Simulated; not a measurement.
# GaAs (F-43m): least direct gap against volume

The cell of GaAs (F-43m) is scaled evenly and the response computed anew at each volume, on one mesh.

It takes space group F-43m (No. 216, cubic). The conventional cell has a = 5.654 Å, b = 5.654 Å, c = 5.654 Å, α = 90.00°, β = 90.00°, γ = 90.00°. Around As on site c lie 4 Ga at 2.45 Å. Around Ga on site a lie 4 As at 2.45 Å.

Method: PBE, independent particles, k-mesh 8×8×8 with interpolation inside its cells, Gaussian parameter 0.1 eV.

Launch of the response step: `dft run input.yaml --threads 4 --pin off --max-ram 8192MiB --backend cpu --events-out ev --progress --plain --runs-dir out`. The series took 58 s in all, on 4 threads of Arm Neoverse V1 (shared host).

```
V/V₀  V (Å³, primitive cell)  least direct gap (eV)
0.94                   42.47                  0.989
0.96                   43.37                  0.826
0.98                   44.28                  0.668
1.00                   45.18                  0.515
1.02                   46.08                  0.367
1.04                   46.99                  0.225
1.06                   47.89                      ?
```

For small changes the quantity should be close to linear in ln V.

Working, on the rows shown:

| x = ln(V/V₀) | y = least direct gap |
| --- | --- |
| -0.0618754 | 0.989 |
| -0.040822 | 0.826 |
| -0.0202027 | 0.668 |
| 0 | 0.515 |
| 0.0198026 | 0.367 |
| 0.0392207 | 0.225 |

Means: x̄ = -0.010646, ȳ = 0.59833. Σ(x − x̄)(y − ȳ) = -0.0541, Σ(x − x̄)² = 0.007154. Slope = -0.0541 / 0.007154 = -7.562; intercept = ȳ − slope · x̄ = 0.51782. The line misses the rows shown by at most 0.0038 eV.

Q: Predict the last column of the withheld row from the fit.

A: At x = 0.058269 the line gives y = 0.077175 eV. The run gave 0.087 eV, so the extrapolation is off by 0.0098 eV, 1.1 % of the range in the table.

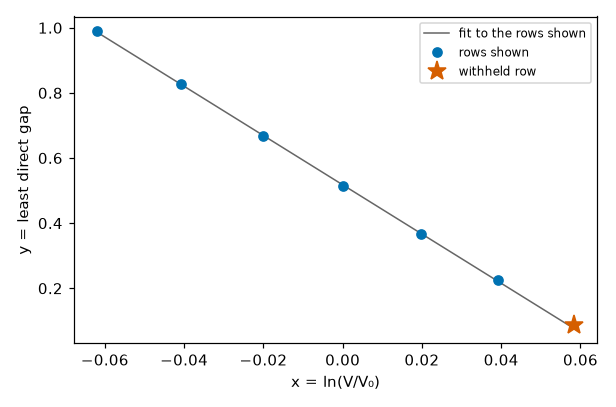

Between the rows on either side of x = 0 the slope is (0.367 − 0.668) / (0.019803 − (-0.020203)) = -7.524. That is a volume deformation potential of -7.5 eV: the least direct gap on this mesh widens by 75 meV for each per cent of compression. PBE gaps are as a rule too small. Spin-orbit coupling is left out.

[Logs are printed without paths, hosts, clocks, repeated set-up lines and the standing remarks that a program may print on its own settings, such as how far it seeks lower states.]
